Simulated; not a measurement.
## CH5NSSi: molecular dynamics (part 1 of 2)

- system: CH5NSSi
- method: RKS revPBE/6-31G*

The geometry comes from this level: PBE0-D4/def2-TZVP. Figures and captions count atoms from 1; the log counts them from 0 in places.

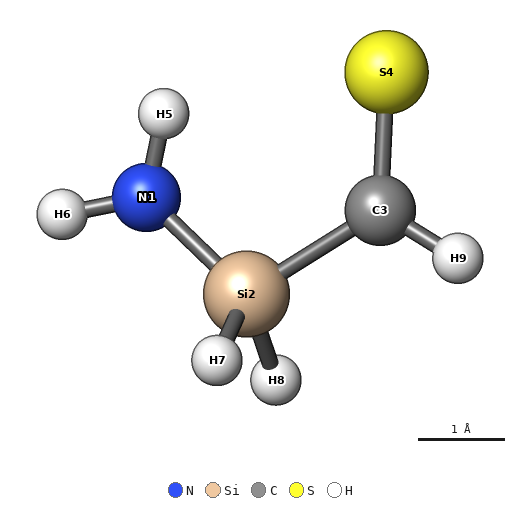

Fig. 1: The structure as given in the input (ball-and-stick view, seen at a tilt; atoms are numbered from 1 in the order of the input).

Input file
```yaml
crystal:
  periodic: [false, false, false]
  atoms:
    - {symbol: N, position_ang: [-0.871836, 0.483656, -1.088325]}
    - {symbol: Si, position_ang: [0.614318, 0.266901, -0.291969]}
    - {symbol: C, position_ang: [0.234987, -0.593079, 1.339954]}
    - {symbol: S, position_ang: [-1.228254, -1.134231, 1.746251]}
    - {symbol: H, position_ang: [-1.674181, -0.004346, -0.718002]}
    - {symbol: H, position_ang: [-0.961472, 0.713868, -2.061721]}
    - {symbol: H, position_ang: [1.608104, -0.587334, -1.008637]}
    - {symbol: H, position_ang: [1.308776, 1.547640, 0.019375]}
    - {symbol: H, position_ang: [1.058059, -0.739376, 2.045974]}
basis:
  gaussian: {orbitals: "6-31G*"}
hamiltonian: {xc: {name: revPBE}}
md: {timestep: 1 fs, n_steps: 20, ensemble: nvt_langevin, temperature: 700, initial_velocities: maxwell_boltzmann, friction: 0.01, seed: 882}
```

Run as:
```bash
dft run in.yaml --threads 2 --pin off --events-out ev --progress --plain --max-ram 4352MiB
```

What the program printed
```
Functional definition: revPBE
  name "revPBE"
  cite "Zhang & Yang, Phys. Rev. Lett. 80, 890 (1998) doi:10.1103/PhysRevLett.80.890"
  cite "Perdew, Burke & Ernzerhof, Phys. Rev. Lett. 77, 3865 (1996) doi:10.1103/PhysRevLett.77.3865"
  parameter kappa = 1.245
  parameter beta = 0.06672455060314922
  exchange = pbe_x(kappa = kappa, mu = beta*pi^2/3)
  correlation = pbe_c(beta = beta)
983 factors; their error is unknown
mean field evaluation 1: about -21304.9298 eV, gradient 7.1e1 eV
mean field evaluation 2: about -21262.5059 eV, gradient 1.3e2 eV
mean field evaluation 4: about -21314.6563 eV, gradient 2.0e1 eV
mean field evaluation 8: about -21315.7133 eV, gradient 3.0e-1 eV
mean field evaluation 16: about -21315.6453 eV, gradient 8.6e-4 eV
mean field -21315.64530151 eV, -783.3355165673 hartree, gradient 3.0e-5 eV, S^2 0.000000; 0 other end points of the search recorded, 0 dependent functions left out
the calculation of the forces begins
reference -21315.64534423 eV, -783.3355181369 hartree; 24, 24 occupied and 54, 54 virtual orbitals, 983 factors
md step     0: t =     0.00 fs  T =   622.2 K  F+E_penalty+E_count = -21315.64530151 eV  E_kin = 0.723856 eV  (28 SCF iters)
these checks for a lower state are left out or cut short: starts, cluster_reference, orbital_swaps, neighbouring_geometries, increment
983 factors; their error is unknown
mean field -21315.60054231 eV, -783.3338716969 hartree, gradient 1.9e-5 eV, S^2 0.000000; 0 other end points of the search recorded, 0 dependent functions left out
[... from here on the field's lines of each further geometry are left out, up to the last ...]
md step     1: t =     1.00 fs  T =   539.5 K  F+E_penalty+E_count = -21315.60054231 eV  E_kin = 0.627579 eV  (30 SCF iters)
md step     2: t =     2.00 fs  T =   431.7 K  F+E_penalty+E_count = -21315.49371451 eV  E_kin = 0.502235 eV  (30 SCF iters)
md step     3: t =     3.00 fs  T =   349.5 K  F+E_penalty+E_count = -21315.40682253 eV  E_kin = 0.406580 eV  (31 SCF iters)
md step     4: t =     4.00 fs  T =   330.7 K  F+E_penalty+E_count = -21315.38400839 eV  E_kin = 0.384685 eV  (31 SCF iters)
md step     5: t =     5.00 fs  T =   371.9 K  F+E_penalty+E_count = -21315.39417996 eV  E_kin = 0.432602 eV  (30 SCF iters)
md step     6: t =     6.00 fs  T =   344.7 K  F+E_penalty+E_count = -21315.35533170 eV  E_kin = 0.401057 eV  (30 SCF iters)
md step     7: t =     7.00 fs  T =   268.5 K  F+E_penalty+E_count = -21315.27859096 eV  E_kin = 0.312377 eV  (31 SCF iters)
md step     8: t =     8.00 fs  T =   259.7 K  F+E_penalty+E_count = -21315.27486239 eV  E_kin = 0.302161 eV  (30 SCF iters)
md step     9: t =     9.00 fs  T =   315.4 K  F+E_penalty+E_count = -21315.34955114 eV  E_kin = 0.366947 eV  (32 SCF iters)
md step    10: t =    10.00 fs  T =   309.6 K  F+E_penalty+E_count = -21315.38799765 eV  E_kin = 0.360130 eV  (32 SCF iters)
md step    11: t =    11.00 fs  T =   342.7 K  F+E_penalty+E_count = -21315.36690815 eV  E_kin = 0.398677 eV  (32 SCF iters)
md step    12: t =    12.00 fs  T =   371.5 K  F+E_penalty+E_count = -21315.34238610 eV  E_kin = 0.432215 eV  (31 SCF iters)
md step    13: t =    13.00 fs  T =   420.1 K  F+E_penalty+E_count = -21315.36552563 eV  E_kin = 0.488676 eV  (31 SCF iters)
md step    14: t =    14.00 fs  T =   498.2 K  F+E_penalty+E_count = -21315.43169534 eV  E_kin = 0.579627 eV  (32 SCF iters)
md step    15: t =    15.00 fs  T =   576.0 K  F+E_penalty+E_count = -21315.48011338 eV  E_kin = 0.670126 eV  (31 SCF iters)
md step    16: t =    16.00 fs  T =   555.1 K  F+E_penalty+E_count = -21315.42633260 eV  E_kin = 0.645727 eV  (31 SCF iters)
md step    17: t =    17.00 fs  T =   489.1 K  F+E_penalty+E_count = -21315.29350965 eV  E_kin = 0.569034 eV  (31 SCF iters)
md step    18: t =    18.00 fs  T =   479.6 K  F+E_penalty+E_count = -21315.26141824 eV  E_kin = 0.557966 eV  (30 SCF iters)
md step    19: t =    19.00 fs  T =   502.3 K  F+E_penalty+E_count = -21315.33522382 eV  E_kin = 0.584380 eV  (29 SCF iters)
the calculation of the forces begins
reference -21315.37364019 eV, -783.3255331977 hartree; 24, 24 occupied and 54, 54 virtual orbitals, 983 factors
983 factors; their error is unknown
mean field evaluation 192: about -21315.3736 eV, gradient 8.3e-2 eV
mean field -21315.37359651 eV, -783.3255315927 hartree, gradient 2.6e-5 eV, S^2 0.000000; 1 other end points of the search recorded, 0 dependent functions left out
the calculation of the forces begins
reference -21315.37364019 eV, -783.3255331977 hartree; 24, 24 occupied and 54, 54 virtual orbitals, 983 factors
md step    20: t =    20.00 fs  T =   491.8 K  F+E_penalty+E_count = -21315.37359651 eV  E_kin = 0.572101 eV  (28 SCF iters)
```

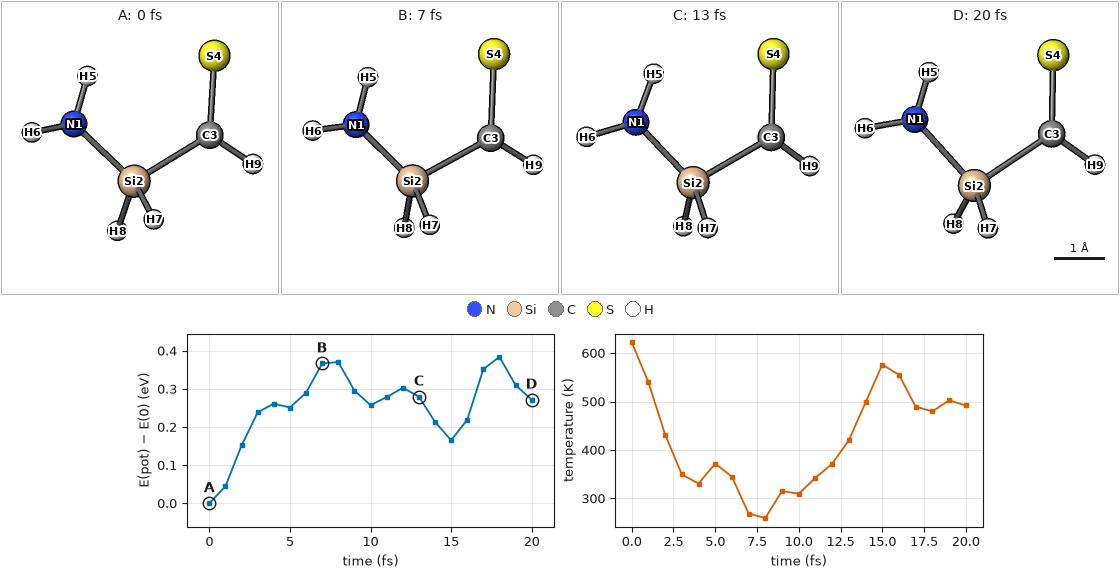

Fig. 2: Frames of the molecular dynamics (ball-and-stick, seen at a tilt) above the curves, on which the letters mark them. The trajectory kept here has 21 frames over 20 fs. The temperature starts at 622 K, ranges from 260 to 622 K and averages 458 K over the second half. The potential energy ends 0.272 eV above its first value. After an unweighted best fit of the last frame on the first, the root-mean-square displacement is 0.14 Å, and H6 has moved furthest (0.25 Å).

```
Total energy: -21315.37364019 eV, -783.3255331977 hartree
Atom 0 at    -0.950603     0.332031    -1.118590 Å, force     1.995054     1.110311    -0.566829 eV/Å
Atom 1 at     0.677114     0.337326    -0.313995 Å, force    -3.618524    -0.147959     0.045115 eV/Å
Atom 2 at     0.227997    -0.573881     1.359793 Å, force     2.494474     1.125751     0.163702 eV/Å
Atom 3 at    -1.228920    -1.116840     1.745157 Å, force    -1.301393    -0.708176     0.435816 eV/Å
Atom 4 at    -1.688273    -0.286806    -0.828343 Å, force    -0.293069    -0.433991     0.183796 eV/Å
Atom 5 at    -1.145151     0.853120    -1.997940 Å, force     0.159000    -0.565099     0.797772 eV/Å
Atom 6 at     1.776860    -0.298108    -1.010498 Å, force     0.888660    -0.455960    -0.433227 eV/Å
Atom 7 at     0.990756     1.741404     0.037473 Å, force     0.441785     0.322172     0.081747 eV/Å
Atom 8 at     1.051319    -0.538646     2.160363 Å, force    -0.765986    -0.247049    -0.707893 eV/Å
Dipole moment:     0.224253     0.112132    -0.232344 e Å
```

Trajectory as extended XYZ (Å, eV, eV/Å), 21 frames, from step=0 to step=20
```
9
Properties=species:S:1:pos:R:3:forces:R:3 step=0 time_fs=0.0 energy=-21315.64530 temperature=622.2
N    -0.8718    0.4837   -1.0883   -0.2865   0.2848  -0.0499
Si    0.6143    0.2669   -0.2920    0.4571   0.0760  -0.0510
C     0.2350   -0.5931    1.3400    0.7813   0.2583  -0.1678
S    -1.2283   -1.1342    1.7463   -1.2610  -0.5084   0.4398
H    -1.6742   -0.0043   -0.7180   -0.4445  -0.2622   0.1624
H    -0.9615    0.7139   -2.0617   -0.0617   0.1255  -0.5653
H     1.6081   -0.5873   -1.0086    0.2723  -0.1766  -0.1076
H     1.3088    1.5476    0.0194    0.1948   0.2398   0.0838
H     1.0581   -0.7394    2.0460    0.3482  -0.0371   0.2556
9
Properties=species:S:1:pos:R:3:forces:R:3 step=1 time_fs=1.0 energy=-21315.60054 temperature=539.5
N    -0.8595    0.4766   -1.0798   -1.7965   0.4026  -1.7532
Si    0.6094    0.2706   -0.2975    0.8059  -0.1539   0.4926
C     0.2478   -0.5918    1.3405   -0.1868   0.1528  -0.2929
S    -1.2320   -1.1355    1.7466   -0.7263  -0.3357   0.2738
H    -1.6848   -0.0238   -0.7365    0.1457   0.0139   0.1253
H    -0.9821    0.7207   -2.0834    0.2786  -0.1601   0.8728
H     1.6043   -0.5634   -0.9995    0.4843  -0.3529  -0.2954
H     1.2972    1.5293    0.0475    0.2900   0.5139   0.0991
H     1.0397   -0.7133    2.0664    0.7051  -0.0806   0.4779
9
Properties=species:S:1:pos:R:3:forces:R:3 step=2 time_fs=2.0 energy=-21315.49372 temperature=431.7
N    -0.8497    0.4698   -1.0730   -3.1021   0.4584  -2.9543
Si    0.6056    0.2742   -0.3030    1.2601  -0.2996   0.9490
C     0.2601   -0.5896    1.3398   -0.7725  -0.0133  -0.1023
S    -1.2357   -1.1366    1.7474   -0.2265  -0.1746   0.1131
H    -1.6932   -0.0417   -0.7521    0.6218   0.2343   0.1279
H    -1.0026    0.7269   -2.1001    0.5836  -0.3487   1.7993
H     1.6075   -0.5419   -0.9955    0.6040  -0.4505  -0.4143
H     1.2905    1.5184    0.0741    0.3122   0.6536   0.0923
H     1.0288   -0.6864    2.0950    0.7194  -0.0597   0.3894
9
Properties=species:S:1:pos:R:3:forces:R:3 step=3 time_fs=3.0 energy=-21315.40682 temperature=349.5
N    -0.8427    0.4629   -1.0686   -3.8616   0.5377  -3.6008
Si    0.6023    0.2773   -0.3078    1.7683  -0.3520   1.2853
C     0.2709   -0.5861    1.3377   -0.9938  -0.2094   0.3927
S    -1.2393   -1.1374    1.7481    0.2237  -0.0300  -0.0278
H    -1.6917   -0.0558   -0.7643    0.7459   0.2712   0.2151
H    -1.0183    0.7317   -2.1027    0.7759  -0.4117   2.1251
H     1.6178   -0.5195   -0.9975    0.6272  -0.4721  -0.4595
H     1.2840    1.5146    0.0996    0.2810   0.6816   0.0641
H     1.0273   -0.6587    2.1264    0.4334  -0.0153   0.0059
9
Properties=species:S:1:pos:R:3:forces:R:3 step=4 time_fs=4.0 energy=-21315.38401 temperature=330.7
N    -0.8389    0.4558   -1.0672   -3.8936   0.6473  -3.6192
Si    0.5998    0.2804   -0.3116    2.2125  -0.4032   1.4816
C     0.2807   -0.5820    1.3357   -1.1650  -0.3767   0.8492
S    -1.2428   -1.1379    1.7492    0.6294   0.1010  -0.1461
H    -1.6778   -0.0674   -0.7750    0.4562   0.0829   0.3925
H    -1.0248    0.7336   -2.0858    0.7994  -0.3170   1.7961
H     1.6350   -0.4954   -1.0051    0.5540  -0.4255  -0.4349
H     1.2755    1.5134    0.1239    0.2440   0.6906   0.0344
H     1.0291   -0.6308    2.1524    0.1632   0.0006  -0.3537
9
Properties=species:S:1:pos:R:3:forces:R:3 step=5 time_fs=5.0 energy=-21315.39418 temperature=371.9
N    -0.8375    0.4488   -1.0676   -3.2754   0.6970  -2.8403
Si    0.5985    0.2839   -0.3150    2.6086  -0.4894   1.5648
C     0.2895   -0.5777    1.3346   -1.2953  -0.4862   1.2332
S    -1.2460   -1.1382    1.7510    0.9921   0.2149  -0.2430
H    -1.6565   -0.0762   -0.7846   -0.1508  -0.3056   0.6474
H    -1.0222    0.7341   -2.0473    0.6202   0.0158   0.6431
H     1.6559   -0.4771   -1.0173    0.3770  -0.2983  -0.3317
H     1.2654    1.5166    0.1442    0.2063   0.6669  -0.0037
H     1.0335   -0.6012    2.1743   -0.0824  -0.0150  -0.6698
9
Properties=species:S:1:pos:R:3:forces:R:3 step=6 time_fs=6.0 energy=-21315.35533 temperature=344.7
N    -0.8384    0.4418   -1.0689   -2.4224   0.4625  -1.2656
Si    0.5975    0.2874   -0.3185    3.0755  -0.5277   1.5959
C     0.2971   -0.5741    1.3350   -1.3777  -0.5236   1.4925
S    -1.2488   -1.1381    1.7531    1.2972   0.3053  -0.3090
H    -1.6379   -0.0872   -0.7892   -0.6978  -0.6653   0.8354
H    -1.0143    0.7366   -2.0006    0.2495   0.5936  -1.1987
H     1.6828   -0.4687   -1.0338    0.0694  -0.0735  -0.1359
H     1.2565    1.5300    0.1641    0.1066   0.4882  -0.0996
H     1.0416   -0.5718    2.1902   -0.3003  -0.0596  -0.9151
```

Run time: the run behind this (9 atoms in its input) took 30 s on 2 threads of Arm Neoverse V1. The host was shared with other jobs. The program was a development build.
